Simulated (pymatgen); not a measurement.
# MgV₂O₄ with part of its V replaced by P

MgV₂O₄, triclinic, space group P1̄ (No. 2), with a = 3.053 Å, b = 5.232 Å, c = 5.270 Å, α = 103.8°, β = 106.7° and γ = 90.1° (computed by DFT). Kinematic patterns for neutrons of 1.909 Å, with 20 % of the V atoms replaced at random by P. Each pattern is scaled to its strongest line.

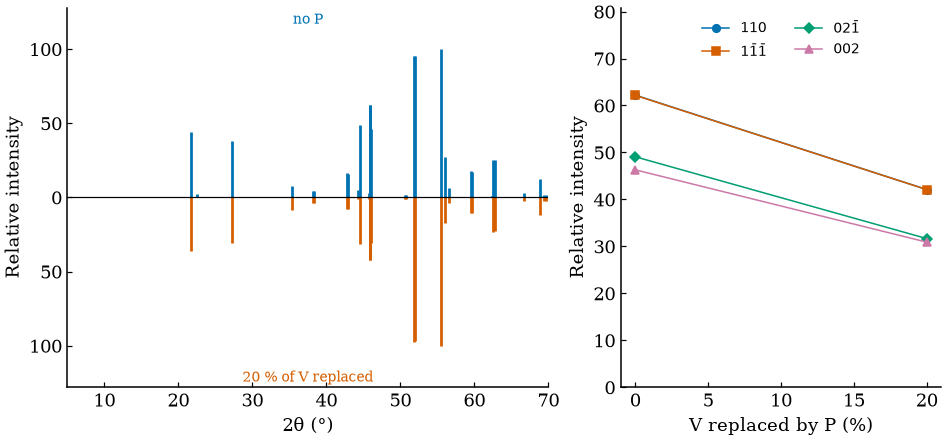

(110) at 45.89° changes most, from 62 % of the strongest line to 42 %. For neutrons V has a scattering length of −0.4 fm and P one of 5.1 fm, so the site's average goes to 0.7 fm. The cell was kept fixed, so the lines stay where they are; in a real solid solution the lattice constants would change too and shift them. The run says nothing on whether this crystal structure is the stable one.

Run times and hardware (pymatgen, neutron powder pattern, MgV2O4): 2 runs, 1.2 to 1.3 s each, on 1 thread of Arm Neoverse V2, shared host.
